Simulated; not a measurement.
# Relaxation around Hf on the Al site in TaAlO₄

Hf on the Al site in TaAlO₄, a crystal with space group C2/m: charge state +1, in a supercell of 96 atoms. The atoms were relaxed with PBEsol.

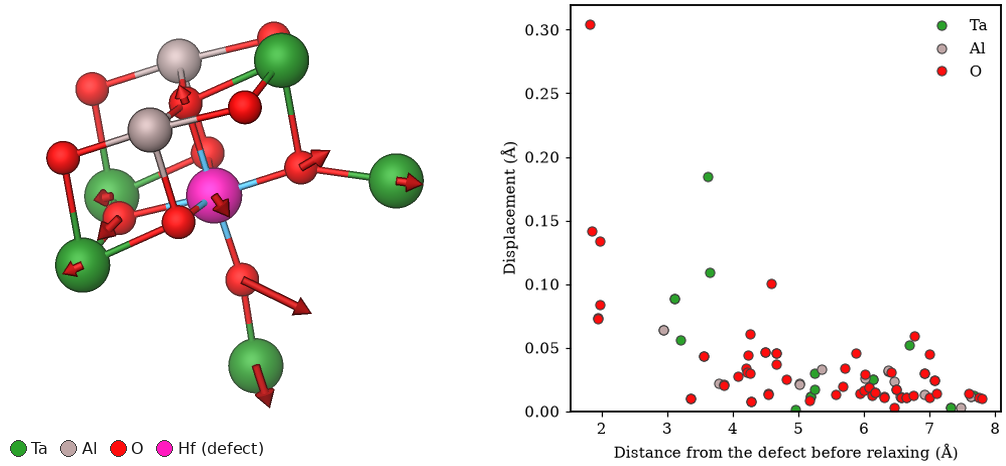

Left: the surroundings of the defect before relaxing, with arrows 5 times as long as the displacements. Right: how far each other atom moves.

The nearest neighbours of the Hf atom are six O. Their distance from it grows from 1.92 to 2.04 Å on average. Hf itself leaves the site's centre by 0.11 Å. The largest displacement of another atom is 0.30 Å; beyond 3.8 Å, half the shortest distance between a defect and its periodic image, no atom moves by more than 0.11 Å.

Run time: 51 s on 4 threads of AMD EPYC 9R45 (Zen 5), shared host (relaxation of atoms, PBEsol, HfTa16Al15O64, 96 atoms, charge +1, k-mesh 1×1×1, cutoff 420 eV).
